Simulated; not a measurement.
# SiO2: what a guessed cell relaxes into, part 2 of 3

Aim: relax a trial structure of SiO2 and see where it ends.

DFT PBE+D3(BJ), scalar-relativistic, plane waves, PAW. The steps go on from the part before.

## 3. Coarse relaxation

Contents of input.yaml:

```yaml
crystal:
  lattice:
    - [2.64480786, 0.0, 0.0]
    - [-1.32240393, 2.38307918, 0.0]
    - [0.0, 0.0, 21.0]
  atoms:
    - { symbol: Si, position: [0.0, 0.0, 0.39469986] }
    - { symbol: Si, position: [0.0, 0.0, 0.60530014] }
    - { symbol: O, position: [0.33156081, 0.66312163, 0.43785714] }
    - { symbol: O, position: [0.66843919, 0.33687837, 0.35154257] }
    - { symbol: O, position: [0.66843919, 0.33687837, 0.64845743] }
    - { symbol: O, position: [0.33156081, 0.66312163, 0.56214286] }
  periodic: [true, true, false]
basis:
  ecutwfc: 420
kpoints:
  mp_grid: { grid: [8, 8, 1] }
hamiltonian:
  xc: pbe
  dispersion: d3bj
scf:
  occupations: { method: gaussian, width: 0.1 }
  lower_state_search: "off"
output:
  forces: true
  stress: true
  eigenvalues: true
relax:
  adjacent_minimum: "off"
  f_tol: 0.04
  max_steps: 70
  cell: { stress_2d_tol: 0.16 }
```

The run is started by

```bash
$ dft run input.yaml --threads 1 --pin off --max-ram 2560MiB --backend cpu --events-out ev --progress --plain --runs-dir out
```

Log:

```text
Warning: crystal.periodic: the lattice vector that does not repeat stood 0.000° off the slab's normal, 21.000 Å along it as the deck builds it. The run solves the slab on a vector along the normal, 36.270 Å long, with every atom where it was (on the deck's vector they left 14.76 Å outside them, and the widest stretch free of ions among them is 2.61 Å). A fractional position that the run reports is one of the run's cell, which starts as this one, and not of the deck's: it goes into a deck with that cell's vectors. The slab on that cell runs as it stands in a deck that lists each atom with its symbol and moment, types crystal.periodic and leaves out crystal.checkpoint, crystal.saddle_side, crystal.structure_sha256, crystal.space_group, crystal.setting, crystal.reduce_to_primitive, crystal.supercell, crystal.defects and each atom's wyckoff. Where those keys changed the vectors of the plane, lay the indices of each lattice_plane and lattice_line anew on these rows. Along the normal they count this vector already. An outside_sphere can name other atoms there (type this run's as sites). In the order of the run's atom list the slab is: crystal.lattice: [[2.64480786, 0.0, 0.0], [-1.32240393, 2.38307918, 0.0], [0.0, -0.0, 36.27042412]]; position: [0.0, 0.0, 0.22852495555544117]; position: [0.0, 0.0, 0.3504591757169671]; position: [0.33156081000000004, 0.6631216300000001, 0.2535123358243212]; position: [0.6684391900000001, 0.33687837000000004, 0.20353756949671978]; position: [0.6684391900000001, 0.33687837000000004, 0.37544656177568847]; position: [0.33156081000000004, 0.6631216300000001, 0.3254717954480871];
Warning: RAYON_NUM_THREADS=1 ignored (pool sized by the plan → 1); use --threads N
crystal.periodic: the lattice vector that does not repeat stood 0.000° off the slab's normal, 21.000 Å along it as the deck builds it. The run solves the slab on a vector along the normal, 36.270 Å long, with every atom where it was (on the deck's vector they left 14.76 Å outside them, and the widest stretch free of ions among them is 2.61 Å). A fractional position that the run reports is one of the run's cell, which starts as this one, and not of the deck's: it goes into a deck with that cell's vectors. The slab on that cell runs as it stands in a deck that lists each atom with its symbol and moment, types crystal.periodic and leaves out crystal.checkpoint, crystal.saddle_side, crystal.structure_sha256, crystal.space_group, crystal.setting, crystal.reduce_to_primitive, crystal.supercell, crystal.defects and each atom's wyckoff. Where those keys changed the vectors of the plane, lay the indices of each lattice_plane and lattice_line anew on these rows. Along the normal they count this vector already. An outside_sphere can name other atoms there (type this run's as sites). In the order of the run's atom list the slab is: crystal.lattice: [[2.64480786, 0.0, 0.0], [-1.32240393, 2.38307918, 0.0], [0.0, -0.0, 36.27042412]]; position: [0.0, 0.0, 0.22852495555544117]; position: [0.0, 0.0, 0.3504591757169671]; position: [0.33156081000000004, 0.6631216300000001, 0.2535123358243212]; position: [0.6684391900000001, 0.33687837000000004, 0.20353756949671978]; position: [0.6684391900000001, 0.33687837000000004, 0.37544656177568847]; position: [0.33156081000000004, 0.6631216300000001, 0.3254717954480871];
Engine: dft, x86_64-unknown-linux-gnu
Pseudopotentials: kind: paw
Pseudopotential: Si, paw, valence charge 4, recommended cutoff 420 eV (normal), Si.paw
Pseudopotential: O, paw, valence charge 6, recommended cutoff 420 eV (normal), O.paw
Functional definition: PBE
  parameter kappa = 0.804
  parameter beta = 0.06672455060314922
  exchange = pbe_x(kappa = kappa, mu = beta*pi^2/3)
  correlation = pbe_c(beta = beta)
Crystal: 6 atoms, lattice volume = 228.605 Å³
Basis set: ecut = 420 eV, 4519 PW (Γ), exchange–correlation on 36×40×486 points (8 copies of the dense FFT grid, shifted against one another)
Bands: 22, of which v1, the nominal top of the filled ones, is band 16 counted from 1 (15 counted from 0)
Symmetry: 4 space group operations
Space group: Amm2 (ITA 38), of the structure as read, at distance tolerance 6.1e-5 Å
k-points: 21 of 64 (time reversal used)
Non-local potential: Si, projectors of the file, l = 0: 2, l = 1: 2, l = 2: 2
Non-local potential: O, projectors of the file, l = 0: 2, l = 1: 2, l = 2: 1
PAW form: soft (Blöchl's): semilocal exchange-correlation on the pseudo side does not see the compensation charge
PAW one-centre angular grid: Si, 110 points (default); XC on 64 Gauss nodes
PAW one-centre angular grid: O, 110 points (default); XC on 64 Gauss nodes
Initial density: superposition of atomic densities (neutral atoms: chi_scale 0, normalization atom), corrected by the library's trained network
Initial wavefunctions: pseudopotential atomic-orbital guess
Functional: x = pbe(κ = 0.804, μ = 0.2195149727645171), c = pbe(β = 0.06672455060314922)
SCF iter   1: F=—  HF=-3547.022876 eV  |F-HF|=—  |Δ(HF+E_count)|=         —  Δρ=1.60e-3  dr2=5.59e-3  ethr=1.77e-3  ⟨swp⟩=17.6  Hψ=5290  notcnv=0
preconditioner: auto → Resta (q_TF=auto, 1.966 Å⁻¹)  ε∞=1.6  [insulator: Δε(μ)=6.066 eV  Ē_g=17.446 eV  σ=0.100 eV  W_gap=1.00  n_scr=22 (ndim 8)  ℏωp=13.9 eV  f_vac=0.745  D(μ)=0.00/eV (n_scr^D=0)  ε∞_Penn≈1.6  vacuum switching on, ρ_ref=2.2e-2 e/Å³]
SCF iter   2: F=—  HF=-3547.024280 eV  |F-HF|=—  |Δ(HF+E_count)|=   1.40e-3  Δρ=9.30e-4  dr2=1.15e-3  ethr=1.75e-5  ⟨swp⟩=3.8  Hψ=1422  notcnv=0  defer=20
SCF iter   3: F=—  HF=-3547.024605 eV  |F-HF|=—  |Δ(HF+E_count)|=   3.25e-4  Δρ=4.74e-4  dr2=3.94e-4  ethr=3.60e-6  ⟨swp⟩=3.6  Hψ=1088  notcnv=0  defer=20
SCF iter   4: F=—  HF=-3547.024757 eV  |F-HF|=—  |Δ(HF+E_count)|=   1.51e-4  Δρ=1.27e-4  dr2=1.56e-5  ethr=1.23e-6  ⟨swp⟩=3.1  Hψ=876  notcnv=0  defer=20
SCF iter   5: F=—  HF=-3547.025017 eV  |F-HF|=—  |Δ(HF+E_count)|=   2.61e-4  Δρ=5.19e-5  dr2=4.60e-6  ethr=4.87e-8  ⟨swp⟩=3.9  Hψ=1290  notcnv=0  defer=28
SCF iter   6: F=—  HF=-3547.025017 eV  |F-HF|=—  |Δ(HF+E_count)|=   7.25e-7  Δρ=1.20e-5  dr2=1.66e-7  ethr=1.44e-8  ⟨swp⟩=2.7  Hψ=864  notcnv=0  defer=28
iter 7 did not close the SCF: its close was put off until two iterations running show no level that it waits for move by more than its bar (scf_convergence_deferred on its scf_iter line)
SCF iter   7: F=-3547.025017 eV  HF=-3547.025017 eV  |F-HF|=8.08e-8  |Δ(HF+E_count)|=   2.78e-7  Δρ=2.44e-6  dr2=8.49e-9  ethr=3.13e-10  ⟨swp⟩=23.5  Hψ=4274  notcnv=0
iter 8 did not close the SCF: its close was put off until two iterations running show no level that it waits for move by more than its bar (scf_convergence_deferred on its scf_iter line)
SCF iter   8: F=-3547.025017 eV  HF=-3547.025017 eV  |F-HF|=1.39e-10  |Δ(HF+E_count)|=   8.21e-8  Δρ=9.79e-7  dr2=1.50e-9  ethr=2.65e-11  ⟨swp⟩=9.9  Hψ=2316  notcnv=0
iter 9 did not close the SCF: its close was put off until two iterations running show no level that it waits for move by more than its bar (scf_convergence_deferred on its scf_iter line)
SCF iter   9: F=-3547.025017 eV  HF=-3547.025017 eV  |F-HF|=2.41e-11  |Δ(HF+E_count)|=  6.54e-10  Δρ=2.36e-7  dr2=8.45e-11  ethr=4.70e-12  ⟨swp⟩=4.4  Hψ=2033  notcnv=0
SCF iter  10: F=-3547.025017 eV  HF=-3547.025017 eV  |F-HF|=4.46e-11  |Δ(HF+E_count)|=  1.66e-10  Δρ=1.53e-8  dr2=3.23e-13  ethr=1.00e-12  ⟨swp⟩=3.4  Hψ=1709  notcnv=0
SCF 1 converged in 10 iterations: F = -3547.025017 eV  dr2 = 3.23e-13
relax step   1: F+E_penalty+E_count = -3547.02501702 eV  Δ(F+E_penalty+E_count) = +0.000e0 eV  max|allowed force component| = 3.052e-1 eV/Å  Δτ_max = 0.0000 Å  P = -1.458 N/m  Ω = 228.605 Å³  fix = [c, alpha, beta]  reactions: c +0.000 N/m  (10 SCF iters, dr2 threshold 1.00e-7 eV, accepted)
Crystal: 6 atoms, lattice volume = 227.498 Å³
Basis set: ecut = 420 eV, 4515 PW (Γ), exchange–correlation on 36×40×486 points (8 copies of the dense FFT grid, shifted against one another)
Initial density: handed on by an earlier stage of this run
Initial wavefunctions: those handed on with the density
iter 1 solved again at ethr=1.52e-3 eV; its pass at ethr=3.10e-3 eV (dr2=4.88e-1 eV) is discarded
SCF iter   1: F=—  HF=-3547.235280 eV  |F-HF|=—  |Δ(HF+E_count)|=         —  Δρ=2.23e-2  dr2=4.88e-1  ethr=1.52e-3  ⟨swp⟩=1.3  Hψ=4710  notcnv=0
preconditioner: auto → Resta (q_TF=auto, 1.968 Å⁻¹)  ε∞=1.6  [insulator: Δε(μ)=6.421 eV  Ē_g=17.515 eV  σ=0.100 eV  W_gap=1.00  n_scr=22 (ndim 8)  ℏωp=13.9 eV  f_vac=0.736  D(μ)=0.00/eV (n_scr^D=0)  ε∞_Penn≈1.6  vacuum switching on, ρ_ref=2.2e-2 e/Å³]
SCF iter   2: F=—  HF=-3547.161648 eV  |F-HF|=—  |Δ(HF+E_count)|=   7.36e-2  Δρ=1.10e-2  dr2=9.18e-2  ethr=1.52e-3  ⟨swp⟩=3.5  Hψ=877  notcnv=0
SCF iter   3: F=—  HF=-3547.163228 eV  |F-HF|=—  |Δ(HF+E_count)|=   1.58e-3  Δρ=3.06e-3  dr2=1.38e-2  ethr=2.87e-4  ⟨swp⟩=3.7  Hψ=1199  notcnv=0
SCF iter   4: F=—  HF=-3547.161135 eV  |F-HF|=—  |Δ(HF+E_count)|=   2.09e-3  Δρ=8.35e-4  dr2=9.43e-4  ethr=4.30e-5  ⟨swp⟩=3.5  Hψ=1124  notcnv=0
SCF iter   5: F=—  HF=-3547.161007 eV  |F-HF|=—  |Δ(HF+E_count)|=   1.28e-4  Δρ=2.29e-4  dr2=9.91e-5  ethr=2.95e-6  ⟨swp⟩=3.7  Hψ=1097  notcnv=0
SCF iter   6: F=—  HF=-3547.161186 eV  |F-HF|=—  |Δ(HF+E_count)|=   1.79e-4  Δρ=8.42e-5  dr2=6.80e-6  ethr=3.10e-7  ⟨swp⟩=3.3  Hψ=949  notcnv=0
SCF iter   7: F=-3547.161189 eV  HF=-3547.161188 eV  |F-HF|=6.20e-7  |Δ(HF+E_count)|=   2.49e-6  Δρ=2.58e-5  dr2=4.98e-7  ethr=1.87e-9  ⟨swp⟩=15.8  Hψ=4526  notcnv=0
SCF 2 converged in 7 iterations: F = -3547.161189 eV  dr2 = 4.98e-7
relax step   2: F+E_penalty+E_count = -3547.16118912 eV  Δ(F+E_penalty+E_count) = -1.362e-1 eV  max|allowed force component| = 1.043e-1 eV/Å  Δτ_max = 0.1946 Å  P = -0.437 N/m  Ω = 227.498 Å³  energy of the carried Pulay correction = +1.396e-3 eV  fix = [c, alpha, beta]  reactions: c +0.000 N/m  (7 SCF iters, dr2 threshold 6.00e-7 eV, accepted)
Crystal: 6 atoms, lattice volume = 227.128 Å³
Basis set: ecut = 420 eV, 4507 PW (Γ), exchange–correlation on 36×40×486 points (8 copies of the dense FFT grid, shifted against one another)
iter 1 solved again at ethr=2.83e-5 eV; its pass at ethr=3.10e-3 eV (dr2=9.07e-3 eV) is discarded
SCF iter   1: F=—  HF=-3547.167533 eV  |F-HF|=—  |Δ(HF+E_count)|=         —  Δρ=3.15e-3  dr2=9.18e-3  ethr=2.83e-5  ⟨swp⟩=3.4  Hψ=4101  notcnv=0
preconditioner: auto → Resta (q_TF=auto, 1.968 Å⁻¹)  ε∞=1.6  [insulator: Δε(μ)=6.412 eV  Ē_g=17.516 eV  σ=0.100 eV  W_gap=1.00  n_scr=22 (ndim 8)  ℏωp=13.9 eV  f_vac=0.732  D(μ)=0.00/eV (n_scr^D=0)  ε∞_Penn≈1.6  vacuum switching on, ρ_ref=2.2e-2 e/Å³]
SCF iter   2: F=—  HF=-3547.166381 eV  |F-HF|=—  |Δ(HF+E_count)|=   1.15e-3  Δρ=1.57e-3  dr2=1.81e-3  ethr=2.83e-5  ⟨swp⟩=2.0  Hψ=717  notcnv=0
SCF iter   3: F=—  HF=-3547.166386 eV  |F-HF|=—  |Δ(HF+E_count)|=   4.71e-6  Δρ=2.70e-4  dr2=8.27e-5  ethr=5.67e-6  ⟨swp⟩=2.7  Hψ=904  notcnv=0
SCF iter   4: F=—  HF=-3547.166561 eV  |F-HF|=—  |Δ(HF+E_count)|=   1.75e-4  Δρ=9.93e-5  dr2=1.87e-5  ethr=2.58e-7  ⟨swp⟩=3.5  Hψ=1092  notcnv=0
SCF iter   5: F=—  HF=-3547.166557 eV  |F-HF|=—  |Δ(HF+E_count)|=   3.97e-6  Δρ=2.48e-5  dr2=1.00e-6  ethr=5.84e-8  ⟨swp⟩=3.4  Hψ=961  notcnv=0
SCF iter   6: F=-3547.166557 eV  HF=-3547.166557 eV  |F-HF|=2.81e-8  |Δ(HF+E_count)|=   1.18e-7  Δρ=8.92e-6  dr2=9.17e-8  ethr=1.87e-9  ⟨swp⟩=16.0  Hψ=3844  notcnv=0
SCF 3 converged in 6 iterations: F = -3547.166557 eV  dr2 = 9.17e-8
relax step   3: F+E_penalty+E_count = -3547.16655709 eV  Δ(F+E_penalty+E_count) = -5.368e-3 eV  max|allowed force component| = 1.525e-1 eV/Å  Δτ_max = 0.0276 Å  P = -0.145 N/m  Ω = 227.128 Å³  energy of the carried Pulay correction = +1.864e-3 eV  fix = [c, alpha, beta]  reactions: c +0.000 N/m  (6 SCF iters, dr2 threshold 6.00e-7 eV, accepted)
[... 11 lines left out ...]
relax step   4: F+E_penalty+E_count = -3547.17301881 eV  Δ(F+E_penalty+E_count) = -6.462e-3 eV  max|allowed force component| = 1.613e-2 eV/Å  Δτ_max = 0.0356 Å  P = -0.158 N/m  Ω = 226.919 Å³  energy of the carried Pulay correction = +2.129e-3 eV  fix = [c, alpha, beta]  reactions: c -0.000 N/m  (6 SCF iters, dr2 threshold 6.00e-7 eV, accepted)
[... 10 lines left out ...]
relax step   5: F+E_penalty+E_count = -3547.17318460 eV  Δ(F+E_penalty+E_count) = -1.658e-4 eV  max|allowed force component| = 1.668e-3 eV/Å  Δτ_max = 0.0062 Å  P = -0.020 N/m  Ω = 226.844 Å³  energy of the carried Pulay correction = +2.224e-3 eV  fix = [c, alpha, beta]  reactions: c -0.000 N/m  (6 SCF iters, dr2 threshold 3.93e-8 eV, accepted)
[... 11 lines left out ...]
relax step   6: F+E_penalty+E_count = -3547.17214326 eV  Δ(F+E_penalty+E_count) = +1.041e-3 eV  max|allowed force component| = 2.001e-3 eV/Å  Δτ_max = 0.0000 Å  P = -0.044 N/m  Ω = 226.844 Å³  fix = [c, alpha, beta]  reactions: c +0.000 N/m  stress off target by 2.33e-1 N/m on what of the cell is left free  SCF on the basis re-selected at this cell (its energy is not comparable with the rows above)  (6 SCF iters)
[... 10 lines left out ...]
relax step   7: F+E_penalty+E_count = -3547.17223324 eV  Δ(F+E_penalty+E_count) = -8.998e-5 eV  max|allowed force component| = 3.092e-4 eV/Å  Δτ_max = 0.0027 Å  P = +0.002 N/m  Ω = 226.811 Å³  energy of the carried Pulay correction = +4.259e-5 eV  fix = [c, alpha, beta]  reactions: c +0.000 N/m  (5 SCF iters, dr2 threshold 5.14e-8 eV, accepted)
iter 1 solved again at ethr=3.53e-7 eV; its pass at ethr=3.10e-3 eV (dr2=1.13e-4 eV) is discarded
SCF iter   1: F=—  HF=-3547.171958 eV  |F-HF|=—  |Δ(HF+E_count)|=         —  Δρ=4.32e-6  dr2=1.82e-8  ethr=3.53e-7  ⟨swp⟩=6.4  Hψ=7394  notcnv=0
eigensolver tolerance schedule: the retry pair's looser diagonalisation over-reported the residual by 6207.18 of it (diagonalisation noise at 2.41 of the residual, at the tolerance the schedule requests for it); recorded, not acted on — ethr = c·dr2/N_el stays at c = 1.0e-1
preconditioner: auto → Resta (q_TF=auto, 1.969 Å⁻¹)  ε∞=1.6  [insulator: Δε(μ)=6.458 eV  Ē_g=17.527 eV  σ=0.100 eV  W_gap=1.00  n_scr=22 (ndim 8)  ℏωp=13.9 eV  f_vac=0.730  D(μ)=0.00/eV (n_scr^D=0)  ε∞_Penn≈1.6  vacuum switching on, ρ_ref=2.2e-2 e/Å³]
SCF iter   2: F=—  HF=-3547.172162 eV  |F-HF|=—  |Δ(HF+E_count)|=   2.04e-4  Δρ=2.47e-6  dr2=8.64e-9  ethr=5.68e-11  ⟨swp⟩=6.2  Hψ=1970  notcnv=0
SCF iter   3: F=—  HF=-3547.172163 eV  |F-HF|=—  |Δ(HF+E_count)|=   9.77e-7  Δρ=1.62e-6  dr2=1.64e-9  ethr=2.70e-11  ⟨swp⟩=3.1  Hψ=849  notcnv=0
SCF iter   4: F=—  HF=-3547.172165 eV  |F-HF|=—  |Δ(HF+E_count)|=   2.05e-6  Δρ=6.15e-7  dr2=6.93e-10  ethr=5.11e-12  ⟨swp⟩=3.9  Hψ=1191  notcnv=0
SCF iter   5: F=-3547.172165 eV  HF=-3547.172165 eV  |F-HF|=4.60e-9  |Δ(HF+E_count)|=   3.61e-7  Δρ=1.55e-7  dr2=6.43e-11  ethr=1.00e-12  ⟨swp⟩=14.4  Hψ=3675  notcnv=0
SCF 8 converged in 5 iterations: F = -3547.172165 eV  dr2 = 6.43e-11
relax step   8: F+E_penalty+E_count = -3547.17216538 eV  Δ(F+E_penalty+E_count) = +6.786e-5 eV  max|allowed force component| = 3.630e-4 eV/Å  Δτ_max = 0.0000 Å  P = +0.000 N/m  Ω = 226.811 Å³  fix = [c, alpha, beta]  reactions: c +0.000 N/m  stress off target by 9.51e-3 N/m on what of the cell is left free  SCF on the basis re-selected at this cell (its energy is not comparable with the rows above)  (5 SCF iters)
basis re-selected at this cell: Δ(F+E_penalty+E_count) = +6.786e-5 eV, ΔP = -0.001 N/m vs the last step (what re-selecting the basis moved, of the pressure what is left beyond the Pulay correction that the steps carried, after the strain that the cell walked since its last selection, with what the two solves' SCF thresholds leave and, on support functions, any second-order correction that the steps lacked; it is no measure of the basis error at this ecutwfc). This SCF's stress stands 9.51e-3 N/m from its target on what of the cell is left free (relax.cell.stress_2d_tol is 1.60e-1 N/m) and its largest allowed force component is 3.63e-4 eV/Å (relax.f_tol is 4.00e-2 eV/Å): within both
SCF converged after 5 iterations
Free energy (F): -3547.172165 eV
Harris-Foulkes:  -3547.172165 eV  (|F-HF|=4.60e-9)
Internal energy: -3547.172165 eV  (E = F + TS)
E sigma→0 (E₀):  -3547.172165 eV
Fermi energy:    -5.613103 eV
--- Per-component energies (eV) ---
  E_band       = -509.626864
  E_kinetic    = 809.364235
  E_local      = -91370.300538  (includes V_loc(G=0)·N_el)
  E_nonlocal   = 235.885467
  E_hartree    = 45222.449465
  E_xc         = -411.829843
  E_vxc        = -479.175356  (∫ρ·V_xc dr)
  E_paw        = -1659.743780  (= ΣΔE_a)
  E_vpaw       = -150.309806  (= ΣTr[D̂ρ^β])
  E_aug_tail   = 0.010125  (compensation charges beyond the density's cutoff)
  E_ewald      = 43627.893544
  E_disp       = -0.900840  (pairwise vdW)
  E_smearing   = -0.000000  (= −TS)
  E_closure    = 0.000000  (closes the sum)
  Σ components = -3547.172165   (vs F -3547.172165, Δ=0.00e0)
--- Forces (eV/Å), atoms counted from 1 ---
  atom   1  Si     0.00000000     0.00001634    -0.00001739
  atom   2  Si     0.00000000     0.00001634     0.00001739
  atom   3  O      0.00000000    -0.00007787    -0.00029401
  atom   4  O      0.00000000     0.00006157    -0.00036299
  atom   5  O      0.00000000     0.00006157     0.00036299
  atom   6  O      0.00000000    -0.00007787     0.00029401
  max |Σ_I F_I| component: 8.21e-8 eV/Å
--- 2D stress c σ (N/m, compression-positive) ---
        0.009507      -0.000000      -0.000000
       -0.000000      -0.009036      -0.000000
       -0.000000      -0.000000      -0.000000
  P = ½ c Tr σ = 0.0002 N/m
--- Band table (eV; the first three rows and the last of 21) ---
  k-point 0: bands = ["-30.0431", "-30.0272", "-26.3059", "-26.2636", "-13.6872", "-13.3645", "-10.9099", "-10.9095", "-10.9010", "-10.9006", "-9.8441", "-9.8440", "-9.8336", "-9.8336", "-9.7960", "-9.3297", "-2.3855", "-1.9876 (-1.9876°)", "-0.5168 (-0.5171°)", "-0.4065", "-0.1267", "-0.1139"]
  k-point 1: bands = ["-29.7715", "-29.7556", "-26.1977", "-26.1578", "-13.5758", "-13.2957", "-12.2704", "-12.2042", "-11.2770", "-11.2680", "-10.6652", "-10.5934", "-9.8308", "-9.8189", "-9.3431", "-8.9746", "-1.4792 (-1.4792°)", "-1.1478 (-1.1478°)", "0.0506 (0.0480°)", "0.1812 (0.1744°)", "0.4441", "0.4946"]
  k-point 2: bands = ["-29.0069", "-28.9915", "-25.9721", "-25.9389", "-14.5536", "-14.5060", "-13.6022", "-13.4672", "-11.9485", "-11.9387", "-11.6701", "-11.4539", "-9.9668", "-9.9521", "-9.1991", "-8.9044", "-0.1572 (-0.1572°)", "-0.0483 (-0.0483°)", "0.6602 (0.6602°)", "0.8955 (0.8953°)", "1.5065", "1.7874"]
  k-point 20: bands = ["-27.4028", "-27.3876", "-25.9500", "-25.9291", "-16.1633", "-16.1401", "-15.0787", "-15.0192", "-13.6422", "-13.5777", "-12.0089", "-11.9703", "-10.4084", "-10.2005", "-9.2934", "-9.0887", "1.2348", "1.2847", "3.1769", "3.5657 (3.5657°)", "3.7427", "4.4373"]
  ° read free of the cell's end (the report's vacuum.weakly_bound_levels)
--- Relaxed structure (6 steps of the walk, 6 accepted, 2 SCFs on fresh bases) ---
  F+E_penalty+E_count = -3547.17216538 eV   max|allowed force component| = 3.630e-4 eV/Å   (the final SCF, on the basis selected at the relaxed cell)
  cell:  # Å, volume = 226.8115 Å³
    - [2.6870727394203504, -1.032853924286803e-17, 7.268563024983309e-84]
    - [-1.3435363697101752, 2.3271959164661933, -1.5458092392003391e-83]
    - [9.967977925590964e-83, -1.799581981638398e-82, 36.27042412]
  atoms:
    - { symbol: Si, position: [-1.3372152048666854e-7, -2.6744304098392166e-7, 0.22157297202184975] }
    - { symbol: Si, position: [-1.337215204972532e-7, -2.6744304098392166e-7, 0.3574111592505586] }
    - { symbol: O, position: [0.3333365204288925, 0.666673040857785, 0.24684401460370547] }
    - { symbol: O, position: [0.666663613292628, 0.33332722658525615, 0.1962701153626507] }
    - { symbol: O, position: [0.666663613292628, 0.33332722658525615, 0.3827140159097575] }
    - { symbol: O, position: [0.3333365204288925, 0.666673040857785, 0.33214011666870286] }
```

It took 1.8 min on 1 thread of Intel Xeon Platinum 8259CL at 2.50GHz (Skylake/Cascade Lake), shared host; peak memory 0.48 GiB.

The steps of the relaxation:

```csv
step,energy from step 1 (eV/cell),largest force component (eV/Å),area (Å²)
1,0.0000,0.3052,6.303
2,-0.1362,0.1043,6.272
3,-0.1415,0.1525,6.262
4,-0.1480,0.0161,6.256
5,-0.1482,0.0017,6.254
6,-0.1471,0.0020,6.254
7,-0.1472,0.0003,6.253
8,-0.1471,0.0004,6.253
```

Step 1 is the start. The plane-wave basis is chosen anew at steps 6, 8, where the geometry repeats and the energy can jump. The program itself set the box along c to 36.3 Å, to cut off the images.

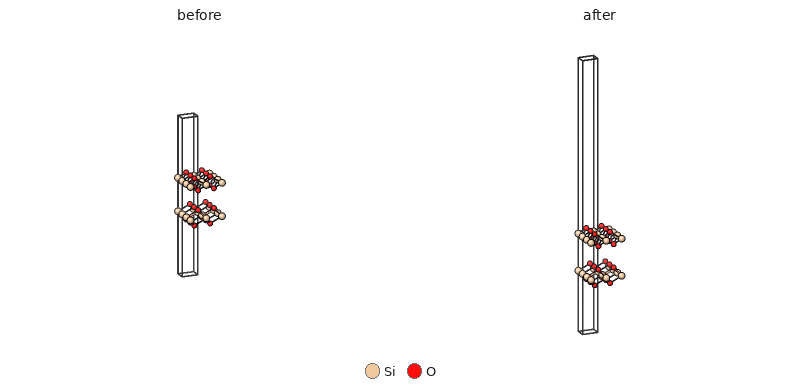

The sheet before (left) and after (right) the relaxation, at one scale.

```csv
,before,after
a (Å),2.645,2.687
b (Å),2.725,2.687
γ (°),119.0,120.0
area (Å²/atom),1.05,1.04
thickness between outermost nuclei (Å),6.24,6.76
shortest distance (Å),1.793,1.802
layer group,cm2m (No. 35),p-6m2 (No. 78)
```

[end of part 2 of 3]
